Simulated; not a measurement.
# EuRhGe₃: which moments are parallel?

EuRhGe₃, tetragonal, space group I4mm (No. 107). Collinear spins, PBEsol+U. Arrows show the moments; their direction in space is only a way to draw them. Other atoms are drawn small. Thin lines mark a cell that repeats in the calculation.

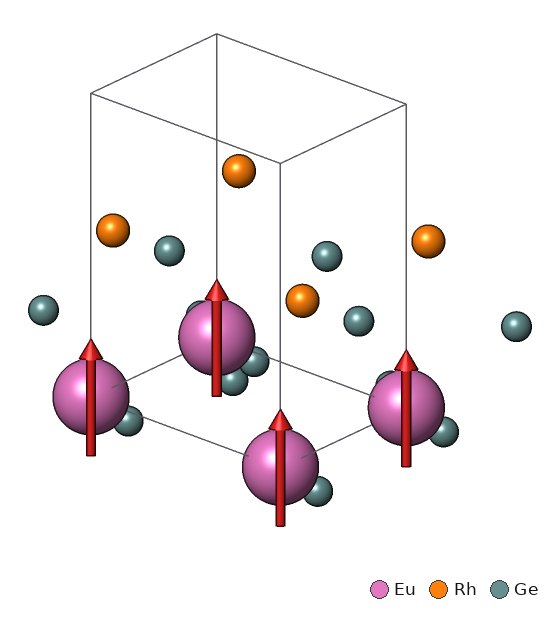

The Eu atoms carry 6.92 μB each, as the program attributes them to the atoms. The cell that ran holds one such atom, so the moments of all Eu atoms are parallel by construction. Whether this order is the lowest in energy takes runs of other orders to tell.

Measured cost: 2.3 min on 4 threads of Arm Neoverse V1, shared host (SCF, PBEsol+U, spin-polarised, EuGe3Rh, 5 atoms, k-mesh 14×14×14, cutoff 420 eV).
